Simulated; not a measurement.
# CsPbCl3: bonding charge in real space

For CsPbCl3 at its listed geometry, this session asks how the density differs from that of free atoms, which states sit where, how charge passes between sublattices, how compression changes the bonding charge, how the functional moves the density and where an added electron goes.

Computed with an electronic-structure code (DFT PBE, scalar-relativistic, plane waves, PAW, unless a step's input says otherwise).

## 1. Starting point

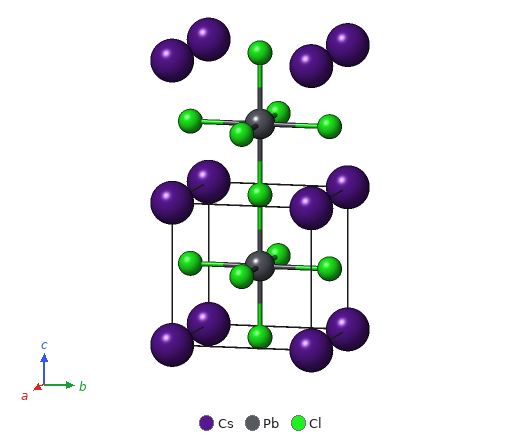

The starting structure, seen slightly off an axis (caesium purple, lead dark grey, chlorine green). 1×1×2 cells are drawn. Atoms on the faces are drawn again on the opposite ones.

As a file:

```cif
data_structure
_symmetry_space_group_name_H-M 'P 1'
_symmetry_Int_Tables_number 1
_cell_length_a 5.6050
_cell_length_b 5.6050
_cell_length_c 5.6050
_cell_angle_alpha 90.000
_cell_angle_beta 90.000
_cell_angle_gamma 90.000
_cell_volume 176.09
loop_
_atom_site_label
_atom_site_type_symbol
_atom_site_fract_x
_atom_site_fract_y
_atom_site_fract_z
_atom_site_occupancy
Cs1 Cs 0.00000 0.00000 0.00000 1
Pb1 Pb 0.50000 0.50000 0.50000 1
Cl1 Cl 0.50000 0.50000 0.00000 1
Cl2 Cl 0.00000 0.50000 0.50000 1
Cl3 Cl 0.50000 0.00000 0.50000 1
```

The structure comes from the Crystallography Open Database.

## 2. Self-consistent density

input.yaml reads:

```yaml
crystal:
  lattice:
    - [5.605, 0.0, 0.0]
    - [0.0, 5.605, 0.0]
    - [0.0, 0.0, 5.605]
  atoms:
    - { symbol: Cs, position: [0.0, 0.0, 0.0] }
    - { symbol: Pb, position: [0.5, 0.5, 0.5] }
    - { symbol: Cl, position: [0.5, 0.5, 0.0] }
    - { symbol: Cl, position: [0.0, 0.5, 0.5] }
    - { symbol: Cl, position: [0.5, 0.0, 0.5] }
basis:
  ecutwfc: 500
  fft_grid_basis: typed
kpoints:
  mp_grid: { grid: [6, 6, 6] }
hamiltonian:
  xc: pbe
  pseudopotentials: { kind: paw }
scf:
  occupations: { method: gaussian, width: 0.05 }
output:
  forces: true
  stress: true
  eigenvalues: true
  bader: true
  write_density: true
  volumetric_format: npy
  elf: true
```

Command:

```
> dft run input.yaml --threads 2 --pin off --max-ram 4096MiB --backend cpu --events-out ev --progress --plain --runs-dir out
```

Output, cut to the lines that bear on the results:

```text
Warning: RAYON_NUM_THREADS=2 ignored (pool sized by the plan → 2); use --threads N
[...]
Pseudopotentials: kind: paw
Pseudopotential: Cs, paw, valence charge 9, recommended cutoff 420 eV (normal), Cs.paw
Pseudopotential: Pb, paw, valence charge 14, recommended cutoff 420 eV (normal), Pb.paw
Pseudopotential: Cl, paw, valence charge 7, recommended cutoff 420 eV (normal), Cl.paw
Functional definition: PBE
[...]
Crystal: 5 atoms, lattice volume = 176.087 Å³
Basis set: ecut = 500 eV, 4457 PW (Γ), exchange–correlation on 90×90×90 points (8 copies of the dense FFT grid, shifted against one another)
Bands: 27, of which v1, the nominal top of the filled ones, is band 22 counted from 1 (21 counted from 0)
Symmetry: 48 space group operations
Space group: Pm-3m (ITA 221), of the structure as read, at distance tolerance 5.6e-5 Å
k-points: 20 of 216
[...]
SCF iter   1: F=—  HF=-20823.277756 eV  |F-HF|=—  |Δ(HF+E_count)|=         —  Δρ=4.38e-4  dr2=2.50e-4  ethr=1.77e-3  ⟨swp⟩=7.5  Hψ=2796  notcnv=0
[...]
SCF iter   6: F=-20823.276969 eV  HF=-20823.276969 eV  |F-HF|=2.87e-9  |Δ(HF+E_count)|=   5.09e-8  Δρ=6.88e-7  dr2=1.79e-9  ethr=1.64e-10  ⟨swp⟩=7.8  Hψ=2718  notcnv=0
[...]
SCF converged after 6 iterations
Free energy (F): -20823.276969 eV
[...]
E sigma→0 (E₀):  -20823.276969 eV
Fermi energy:    5.085059 eV
[...]
--- Forces (eV/Å), atoms counted from 1 ---
  atom   1  Cs    -0.00000000     0.00000000     0.00000000
  atom   2  Pb     0.00000000     0.00000000    -0.00000000
  atom   3  Cl     0.00000000    -0.00000000     0.00000000
  atom   4  Cl     0.00000000     0.00000000    -0.00000000
  atom   5  Cl     0.00000000    -0.00000000    -0.00000000
[...]
--- Stress (GPa, compression-positive) ---
        1.771673       0.000000       0.000000
       -0.000000       1.771673       0.000000
        0.000000       0.000000       1.771673
  P = ⅓ Tr σ = 1.7717 GPa (17.717 kbar)
--- Band table (eV; the first three rows and the last of 20) ---
  k-point 0: bands = ["-17.2484", "-12.7101", "-12.7101", "-12.4633", "-12.4633", "-12.4633", "-11.0630", "-10.1868", "-10.1868", "-4.0538", "-4.0538", "-4.0538", "-2.4948", "-0.5661", "-0.5661", "-0.5661", "1.4660", "1.4660", "1.4660", "1.5732", "1.5732", "1.5732", "7.4558", "8.3909", [...]
--- Bader charges: 5 sites ---
  site symbol  charge [e]  shift [e]
     0     Cs      0.8930     0.0000
     1     Pb      1.2565     0.0000
     2     Cl     -0.7165     0.0000
     3     Cl     -0.7165     0.0000
     4     Cl     -0.7165     0.0000
  estimated error of the sums over rays = 4.1e-4 e
```

It took 45 s on 2 threads of Intel Xeon at 2.50GHz (Skylake/Cascade Lake), shared host; peak memory 0.56 GiB.

## 3. The fields of the base run

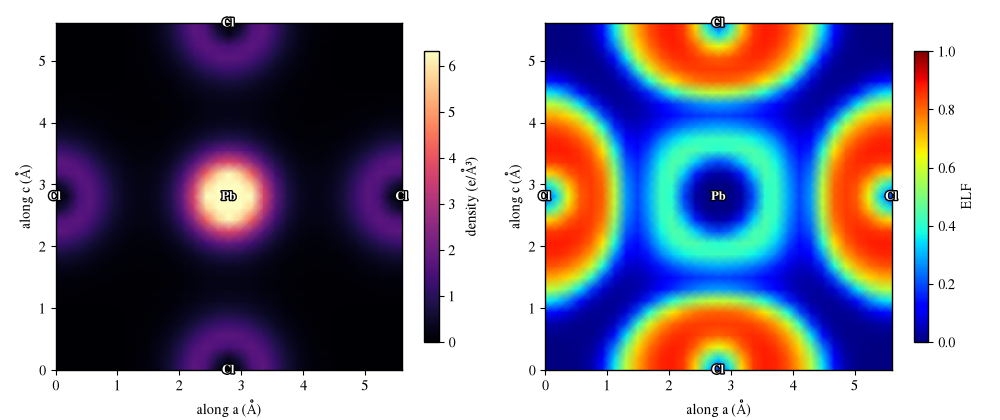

Density (left) and ELF (right) in a lattice plane of the grid's cell (edges 5.61 and 5.61 Å, at 0.500 of the third edge), which holds Pb and Cl. Only atoms in the plane are labelled; the density scale stops at 6.31 e/Å³. Both are smooth fields of the valence electrons: close to the nuclei they are not physical.

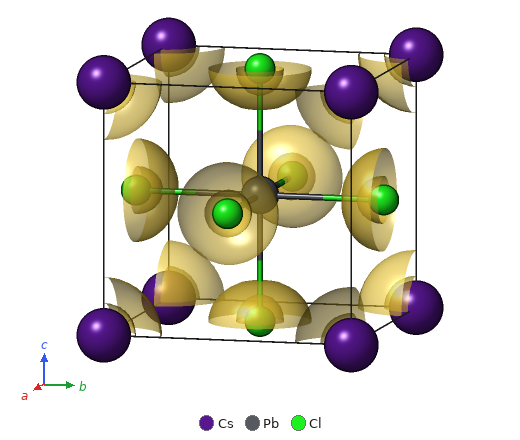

Surface of ELF = 0.82, drawn in one cell.

Outside the cores ELF peaks at 0.88 in the shell around Cl, 0.8 Å from Cl.

The reference for the deformation density is the superposition of neutral spherical atoms (taken from a run stopped after its first cycle, not shown).

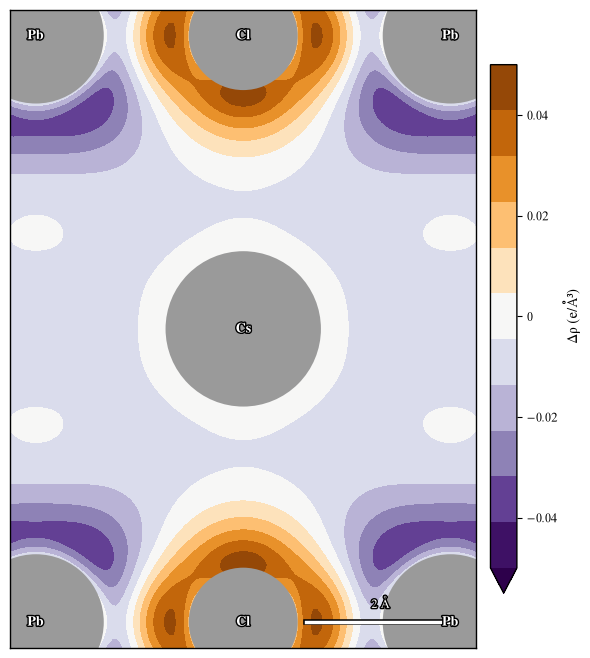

Density of the crystal less the sum of free-atom densities: a map on the (11̄0) plane of the conventional cell, with grey discs over the atomic cores.

> Read the map: where is density gained and where lost?

Cl–Pb (2.80 Å): Δρ is +0.01 e/Å³ at the midpoint, so little bond charge builds up halfway.
Cl–Cs (3.96 Å): Δρ is about zero at the midpoint, so little bond charge builds up halfway.
Outside the cores the largest gain is 0.05 e/Å³, at the edge of the Cl core regions, and the largest loss 0.04 e/Å³, 1.3 Å from a Pb nucleus.
The rearranged charge, half the integral of |Δρ|, is about 0.19 e an atom.
Bader charges: Cs +0.89, Pb +1.26 and Cl −0.72 e.

## 4. Energy-resolved densities and projections

The windows are set from the levels of the base run, in eV from its Fermi level.

Changes to input.yaml since step 2:

```diff
@@ -21,9 +21,28 @@
   occupations: { method: gaussian, width: 0.05 }
+  n_extra_bands: 6
 output:
   forces: true
-  stress: true
+  stress: false
   eigenvalues: true
-  bader: true
-  write_density: true
+  bader: false
+  write_density: false
   volumetric_format: npy
-  elf: true
+  band_densities:
+    - { e_range: [-1.56, -0.95] }
+    - { e_range: [0.96, 1.57] }
+    - { e_range: [-5.67, -4.09] }
+    - { e_range: [-4.09, -2.53] }
+    - { e_range: [-5.68, -0.93] }
+    - { e_range: [-10.04, -7.55] }
+    - { e_range: [-16.18, -15.24] }
+  dos:
+    e_range: [-30, 8]
+    de: 0.02
+    method: { smearing: { sigma: 0.03, scheme: gaussian } }
+    projected: { site_lists: { Cl: [Cl], Cs: [Cs], Pb: [Pb] } }
+checkpoint:
+  read: start.run
+  write: ck
+  compress: false
+  write_wavefunctions: false
+  write_every: 100000
```

Command:

```
> dft run input.yaml --threads 2 --pin off --max-ram 4096MiB --backend cpu --events-out ev --progress --plain --runs-dir out
```

Output, cut to the lines that bear on the results:

```text
Warning: RAYON_NUM_THREADS=2 ignored (pool sized by the plan → 2); use --threads N
scf.n_extra_bands = 6 over 22 filled bands (N_el = 44.0): the run solves 28 bands
[...]
[... 5 set-up lines as earlier in the session ...]
[...]
Crystal: 5 atoms, lattice volume = 176.087 Å³
Basis set: ecut = 500 eV, 4457 PW (Γ), exchange–correlation on 90×90×90 points (8 copies of the dense FFT grid, shifted against one another)
Bands: 28, of which v1, the nominal top of the filled ones, is band 22 counted from 1 (21 counted from 0)
[... 2 set-up lines as earlier in the session ...]
[...]
  atom   2  Pb     0.00000000    -0.00000000     0.00000000
  atom   3  Cl     0.00000000    -0.00000000    -0.00000000
  atom   4  Cl     0.00000000    -0.00000000    -0.00000000
  atom   5  Cl     0.00000000     0.00000000    -0.00000000
[...]
--- Band table (eV; the first three rows and the last of 20) ---
[... band rows left out ...]
[...]
--- Band densities, each state counted as filled ---
  window                                       electrons  max residual (eV)  cut levels
  e_range: [-1.56, -0.95]                       0.064815             2.3e-6           0
  e_range: [0.96, 1.57]                         0.638889             3.1e-4           0
  e_range: [-5.67, -4.09]                       6.083333             2.3e-6           0
  e_range: [-4.09, -2.53]                      11.138889             2.3e-6           0
  e_range: [-5.68, -0.93]                      18.000000             2.3e-6           0
  e_range: [-10.04, -7.55]                      8.000000             9.7e-7           0
  e_range: [-16.18, -15.24]                     6.000000             2.2e-6           0
```

Wall time 9.6 s (2 threads of Intel Xeon at 2.50GHz (Skylake/Cascade Lake), shared host); peak memory 0.55 GiB.

```csv
window (eV from the valence-band maximum),what it holds,states a cell (as electrons),main Löwdin character
−15.2 to −14.3 eV,a separate group of bands (semicore or deep states),6.00,Cl 3s (90 %)
−9.1 to −6.6 eV,a separate group of bands,8.00,Cs 5p (75 %) and Pb 6s (15 %)
−4.7 to 0.0 eV,the whole upper valence band,18.00,Cl 3p (90 %)
−4.7 to −3.1 eV,the lower third of the upper valence band,6.08,Cl 3p (80 %) and Pb 6p (15 %)
−3.1 to −1.6 eV,the middle third of the upper valence band,11.14,Cl 3p (over 95 %)
−0.6 to 0.0 eV,the top of the valence band,0.06,Cl 3p (65 %) and Pb 6s (30 %)
+1.9 to +2.5 eV,the bottom of the conduction band,0.64,Pb 6p (85 %) and Cl 3s (10 %)
```

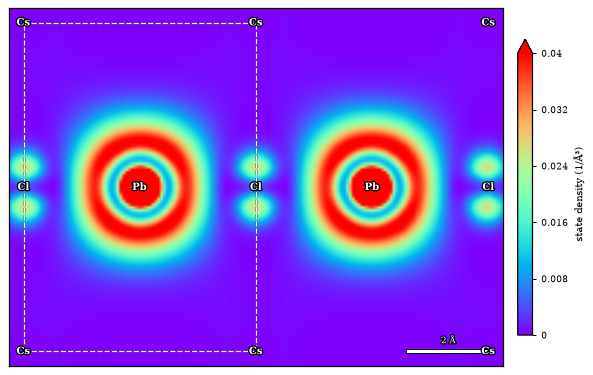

Density of the Kohn–Sham states from +1.9 to +2.5 eV about the valence-band maximum (the bottom of the conduction band), scaled to one electron a cell: a map on the (101) plane of the conventional cell.

> Which atoms and orbitals make up these states?

- Löwdin projections on the PAW files' atomic orbitals give Pb 6p (85 %) and Cl 3s (10 %).
- In space (atomic cells sized by Bader volumes) the density divides as Cl about 55 %, Pb about 45 % and Cs little. The two measures cut space differently, so they differ for states that reach between the atoms.
- It nearly vanishes midway along Cl–Cs contacts.

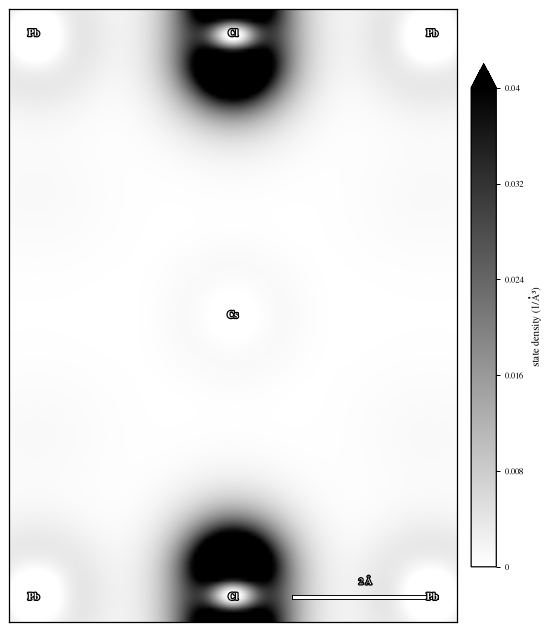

Density of the Kohn–Sham states from −3.1 to −1.6 eV about the valence-band maximum (the middle third of the upper valence band), scaled to one electron a cell: a map on the (101) plane of the conventional cell.

> Which atoms and orbitals make up these states?

- Löwdin projections on the PAW files' atomic orbitals give Cl 3p (over 95 %).
- In space (atomic cells sized by Bader volumes) the density divides as Cl about 95 %, Pb little and Cs little.
- It nearly vanishes midway along Cl–Cs contacts.

## 5. The crystal without its Cs atoms

The atoms left keep their places in the same cell.

input.yaml reads:

```yaml
crystal:
  lattice:
    - [5.605, 0.0, 0.0]
    - [0.0, 5.605, 0.0]
    - [0.0, 0.0, 5.605]
  atoms:
    - { symbol: Pb, position: [0.5, 0.5, 0.5] }
    - { symbol: Cl, position: [0.5, 0.5, 0.0], spin: 1.0 }
    - { symbol: Cl, position: [0.0, 0.5, 0.5], spin: 1.0 }
    - { symbol: Cl, position: [0.5, 0.0, 0.5], spin: 1.0 }
magnetization:
  spin_polarized: true
basis:
  ecutwfc: 500
  fft_grid_basis: typed
kpoints:
  mp_grid: { grid: [6, 6, 6] }
hamiltonian:
  xc: pbe
  pseudopotentials: { kind: paw }
scf:
  occupations: { method: gaussian, width: 0.1 }
output:
  forces: true
  stress: true
  eigenvalues: true
  bader: true
  write_density: true
  volumetric_format: npy
  populations: true
```

Command:

```
> dft run input.yaml --threads 2 --pin off --max-ram 4096MiB --backend cpu --events-out ev --progress --plain --runs-dir out
```

Output, cut to the lines that bear on the results:

```text
Warning: RAYON_NUM_THREADS=2 ignored (pool sized by the plan → 2); use --threads N
[...]
[... 4 set-up lines as earlier in the session ...]
[...]
Crystal: 4 atoms, lattice volume = 176.087 Å³
Basis set: ecut = 500 eV, 4457 PW (Γ), exchange–correlation on 90×90×90 points (8 copies of the dense FFT grid, shifted against one another)
Bands: 23, of which v1, the nominal top of the filled ones, is band 18 counted from 1 (17 counted from 0)
[... 2 set-up lines as earlier in the session ...]
Magnetic group: BNS 221.92 (UNI 1594), of the structure as read, at distance tolerance 5.6e-5 Å
k-points: 20 of 216
[...]
Starting moments: Σ|m| = 3 μB on 3 of 4 sites
[...]
WARN: the starting moments were not kept: the SCF closed with an absolute magnetisation of 1.6e-5 μB, where they sum to 3 μB in size (3 sites). That is at most 0.1 of that sum. Measured as dr2_m measures the in/out step, that magnetisation stands 2.5e-11 eV from none, at or under the [...]
Entropy (-TS):   -0.020063 eV (-5.016 meV/atom)
Fermi energy:    -1.293244 eV
[...]
--- Forces (eV/Å), atoms counted from 1 ---
  atom   1  Pb     0.00000000    -0.00000000     0.00000000
  atom   2  Cl    -0.00000000    -0.00000000     0.00000000
  atom   3  Cl     0.00000000    -0.00000000    -0.00000000
  atom   4  Cl     0.00000000    -0.00000000     0.00000000
[...]
--- Stress (GPa, compression-positive) ---
       -1.981461      -0.000000       0.000000
        0.000000      -1.981461       0.000000
        0.000000       0.000000      -1.981461
  P = ⅓ Tr σ = -1.9815 GPa (-19.815 kbar)
--- Band table (eV; the first three rows and the last of 40) ---
[... band rows left out ...]
[...]
--- Löwdin populations: 4 sites ---
  site symbol       q [e]    m [muB]
     0     Pb     13.0327    -0.0000
     1     Cl      7.2868    -0.0000
     2     Cl      7.2868    -0.0000
     3     Cl      7.2868    -0.0000
  spilling = 0.003051 (of n_electrons = 35.000000)
--- Bader charges: 4 sites ---
  site symbol  charge [e]  shift [e]    m [muB]
     0     Pb      1.4439     0.0000     0.0000
     1     Cl     -0.4813     0.0000     0.0000
     2     Cl     -0.4813     0.0000     0.0000
     3     Cl     -0.4813     0.0000     0.0000
  estimated error of the sums over rays = 4.7e-4 e
```

Run time: 48 s. Hardware: 2 threads of Intel Xeon at 2.50GHz (Skylake/Cascade Lake), shared host; peak memory 0.58 GiB.

## 6. The Cs sublattice alone

The atoms left keep their places in the same cell.

input.yaml reads:

```yaml
crystal:
  lattice:
    - [5.605, 0.0, 0.0]
    - [0.0, 5.605, 0.0]
    - [0.0, 0.0, 5.605]
  atoms:
    - { symbol: Cs, position: [0.0, 0.0, 0.0] }
basis:
  ecutwfc: 500
  fft_grid_basis: typed
kpoints:
  mp_grid: { grid: [6, 6, 6] }
hamiltonian:
  xc: pbe
  pseudopotentials: { kind: paw }
scf:
  occupations: { method: gaussian, width: 0.1 }
output:
  forces: true
  stress: true
  eigenvalues: true
  bader: true
  write_density: true
  volumetric_format: npy
```

Command:

```
> dft run input.yaml --threads 2 --pin off --max-ram 4096MiB --backend cpu --events-out ev --progress --plain --runs-dir out
```

Output, cut to the lines that bear on the results:

```text
Warning: RAYON_NUM_THREADS=2 ignored (pool sized by the plan → 2); use --threads N
[...]
[... 3 set-up lines as earlier in the session ...]
[...]
Crystal: 1 atoms, lattice volume = 176.087 Å³
Basis set: ecut = 500 eV, 4457 PW (Γ), exchange–correlation on 90×90×90 points (8 copies of the dense FFT grid, shifted against one another)
Bands: 9, of which v1, the nominal top of the filled ones, is band 5 counted from 1 (4 counted from 0)
[... 2 set-up lines as earlier in the session ...]
k-points: 20 of 216
[...]
SCF iter   1: F=—  HF=-5670.618742 eV  |F-HF|=—  |Δ(HF+E_count)|=         —  Δρ=4.20e-4  dr2=4.56e-4  ethr=1.77e-3  ⟨swp⟩=6.3  Hψ=1458  notcnv=0
[...]
SCF iter   6: F=-5670.620259 eV  HF=-5670.620258 eV  |F-HF|=2.20e-8  |Δ(HF+E_count)|=   3.03e-8  Δρ=2.30e-6  dr2=4.87e-8  ethr=1.11e-9  ⟨swp⟩=6.8  Hψ=961  notcnv=0
[...]
SCF converged after 6 iterations
Free energy (F): -5670.620259 eV
[...]
E sigma→0 (E₀):  -5670.615726 eV
Entropy (-TS):   -0.009065 eV (-9.065 meV/atom)
Fermi energy:    0.781731 eV
[...]
--- Forces (eV/Å), atoms counted from 1 ---
  atom   1  Cs     0.00000000    -0.00000000    -0.00000000
[...]
--- Stress (GPa, compression-positive) ---
       -0.266739       0.000000       0.000000
       -0.000000      -0.266739       0.000000
        0.000000       0.000000      -0.266739
  P = ⅓ Tr σ = -0.2667 GPa (-2.667 kbar)
--- Band table (eV; the first three rows and the last of 20) ---
  k-point 0: bands = ["-23.4312", "-10.1995", "-10.1995", "-10.1995", "-0.5019", "2.1660", "2.1660", "4.3091", "4.3091"]
[...]
--- Bader charges: 1 site ---
  site symbol  charge [e]  shift [e]
     0     Cs      0.0000     0.0000
  estimated error of the sums over rays = 9.5e-7 e
```

Run time: 6.6 s. Hardware: 2 threads of Intel Xeon at 2.50GHz (Skylake/Cascade Lake), shared host; peak memory 0.44 GiB.

## 7. The cell at 94 % of its volume

Fractional coordinates and the k mesh are kept.

Changes to input.yaml since step 2:

```diff
@@ -2,5 +2,5 @@
   lattice:
-    - [5.605, 0.0, 0.0]
-    - [0.0, 5.605, 0.0]
-    - [0.0, 0.0, 5.605]
+    - [5.4905801394, 0.0, 0.0]
+    - [0.0, 5.4905801394, 0.0]
+    - [0.0, 0.0, 5.4905801394]
   atoms:
```

Command:

```
> dft run input.yaml --threads 2 --pin off --max-ram 4096MiB --backend cpu --events-out ev --progress --plain --runs-dir out
```

Output, cut to the lines that bear on the results:

```text
Warning: RAYON_NUM_THREADS=2 ignored (pool sized by the plan → 2); use --threads N
[...]
[... 5 set-up lines as earlier in the session ...]
[...]
Crystal: 5 atoms, lattice volume = 165.522 Å³
Basis set: ecut = 500 eV, 4169 PW (Γ), exchange–correlation on 90×90×90 points (8 copies of the dense FFT grid, shifted against one another)
Bands: 27, of which v1, the nominal top of the filled ones, is band 22 counted from 1 (21 counted from 0)
[... 1 set-up line as earlier in the session ...]
Space group: Pm-3m (ITA 221), of the structure as read, at distance tolerance 5.5e-5 Å
k-points: 20 of 216
[...]
SCF converged after 6 iterations
Free energy (F): -20823.094424 eV
[...]
E sigma→0 (E₀):  -20823.094424 eV
Fermi energy:    5.923193 eV
[...]
--- Forces (eV/Å), atoms counted from 1 ---
  atom   1  Cs    -0.00000000     0.00000000     0.00000000
  atom   2  Pb     0.00000000     0.00000000    -0.00000000
  atom   3  Cl    -0.00000000     0.00000000    -0.00000000
  atom   4  Cl     0.00000000    -0.00000000     0.00000000
  atom   5  Cl    -0.00000000    -0.00000000     0.00000000
[...]
--- Stress (GPa, compression-positive) ---
        3.877419       0.000000       0.000000
       -0.000000       3.877419       0.000000
        0.000000       0.000000       3.877419
  P = ⅓ Tr σ = 3.8774 GPa (38.774 kbar)
--- Band table (eV; the first three rows and the last of 20) ---
[... band rows left out ...]
[...]
--- Bader charges: 5 sites ---
  site symbol  charge [e]  shift [e]
     0     Cs      0.8850     0.0000
     1     Pb      1.2435     0.0000
     2     Cl     -0.7095     0.0000
     3     Cl     -0.7095     0.0000
     4     Cl     -0.7095     0.0000
  estimated error of the sums over rays = 6.5e-4 e
```

It took 38 s on 2 threads of Intel Xeon at 2.50GHz (Skylake/Cascade Lake), shared host; peak memory 0.55 GiB.

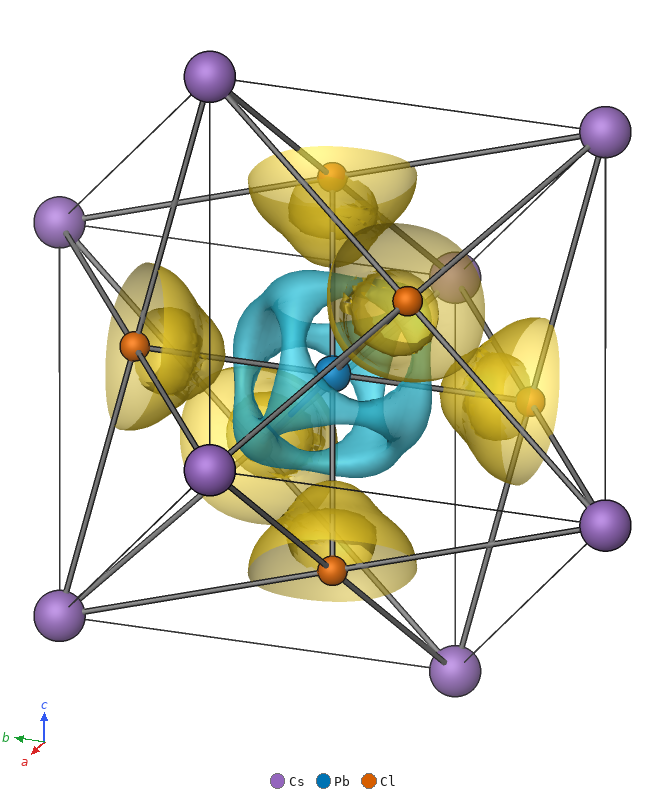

Density of the crystal less the sum of free-atom densities: yellow surfaces at +0.03 and cyan ones at −0.03 e/Å³, in the conventional cell seen at an oblique angle (the regions close to the nuclei are left out).

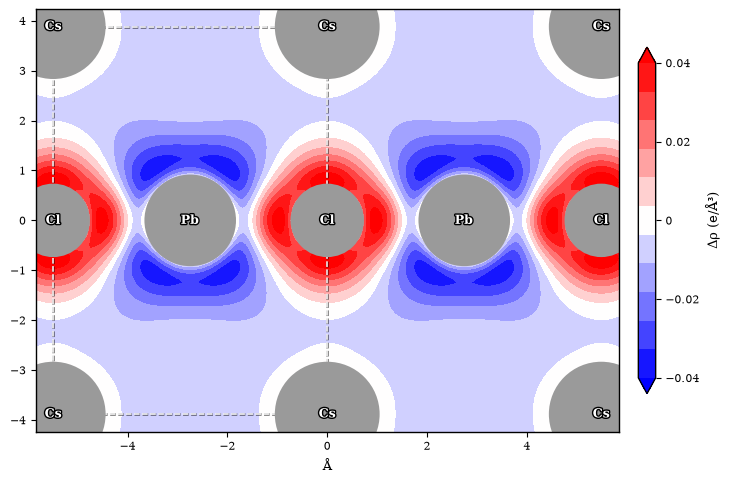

Second picture: a map on the (101̄) plane of the conventional cell, with grey discs over the atomic cores.

> Where does charge go when the atoms form this crystal?

- Cl–Pb (2.75 Å): Δρ is +0.02 e/Å³ at the midpoint: little charge gathers at the midpoint.
- Cl–Cs (3.88 Å): Δρ is about zero at the midpoint: little charge gathers at the midpoint.
- Outside the cores the largest gain is 0.05 e/Å³, at the edge of the Cl core regions, and the largest loss 0.04 e/Å³, 1.3 Å from a Pb nucleus.
- The rearranged charge, half the integral of |Δρ|, is about 0.18 e an atom.
- Bader charges: Cs +0.89, Pb +1.24 and Cl −0.71 e.

(Part 1 of 2 ends here.)
